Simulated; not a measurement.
# Which transitions make the dielectric constant of MoS₂?

MoS₂ in the trigonal space group R3m; a = 3.160 Å and c = 18.450 Å. The response was computed with PBE, for independent particles, on a mesh of 18 × 18 × 18 k-points, with Gaussian lines of 0.25 eV full width. The field points along the optic axis.

By the Kramers–Kronig relation, ε₂ at all energies fixes ε₁ at zero, which with the ions held still is ε∞.

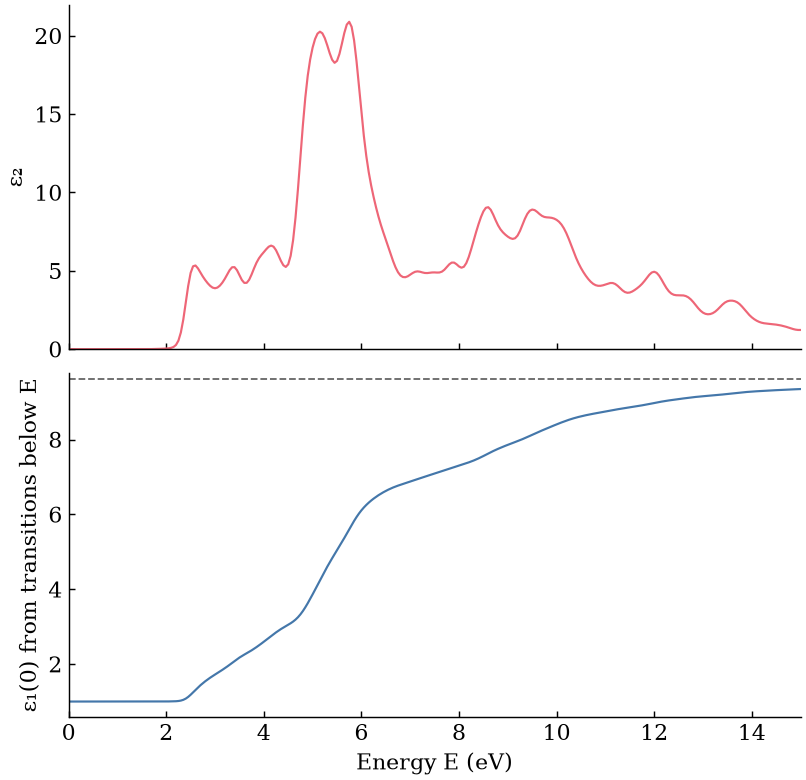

The lower curve adds up the transitions by ε₁(0) = 1 + (2/π) ∫ ε₂(E)/E dE, from zero to the energy on the axis. The dashed line marks where the run's own curve of ε₁ starts, 9.60. Half of what exceeds 1 is reached at 5.6 eV; transitions above 8 eV add 2.30. The integral ends at 9.35, so a small part comes from transitions beyond the plot. Weighted with E instead of 1/E, the same integral counts electrons: up to 15 eV it comes to 15.0 electrons for each MoS₂.

Without local fields ε∞ as a rule comes out larger than with them. Since PBE tends to underestimate gaps, a measured ε∞ is probably lower.

Run time: 99 s on 4 threads of Arm Neoverse V1, shared host (SCF and optical response, PBE, MoS2, 3 atoms, k-mesh 8×8×8, cutoff 420 eV, dense mesh 18×18×18).
